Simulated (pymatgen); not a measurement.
# FeHO₂ seen with X-rays and with neutrons

FeHO₂ in the orthorhombic space group Cmc2₁, a = 3.070 Å, b = 12.530 Å and c = 3.876 Å. The two patterns below are simulations from the same structure, for Cu Kα radiation (1.5418 Å) and neutrons of 1.5402 Å (without magnetic scattering). The axis Q = 4π sin θ/λ doesn’t depend on the wavelength, so lines of the same planes stand at the same place.

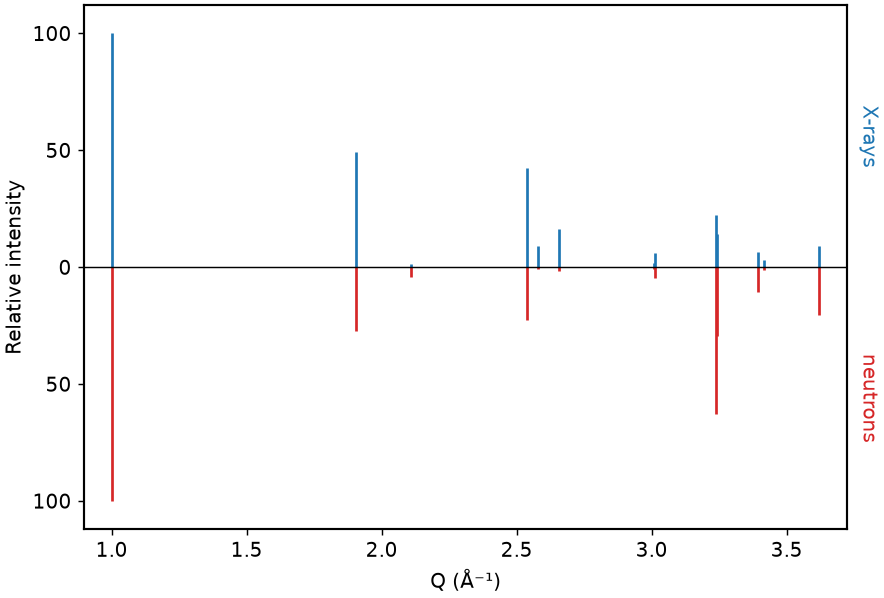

(020), at d = 6.265 Å, is the strongest line with both in the range shown. (150) goes from 22 % with X-rays to 63 % with neutrons. X-rays scatter from electrons, so Fe with 26 of them outweighs H with 1, and the atoms' scattering falls off towards high Q. Neutrons scatter from nuclei, without such a fall-off, and with scattering lengths that have nothing to do with the number of electrons: 9.4 fm for Fe, 5.8 fm for O and −3.7 fm for H. The negative sign of H means a phase opposite to that of the other nuclei. The X-ray pattern was computed with B factors of 1.0 to 1.6 Å², the neutron pattern with the atoms at rest. Both patterns are scaled to their strongest line in the range shown; lines under about 0.5 % are missing.

Run times and hardware (pymatgen, FeHO2), all on 1 thread of Arm Neoverse V2, shared host:

| run | wall time |
| --- | --- |
| X-ray powder pattern | 1.2 s |
| neutron powder pattern | 1.2 s |
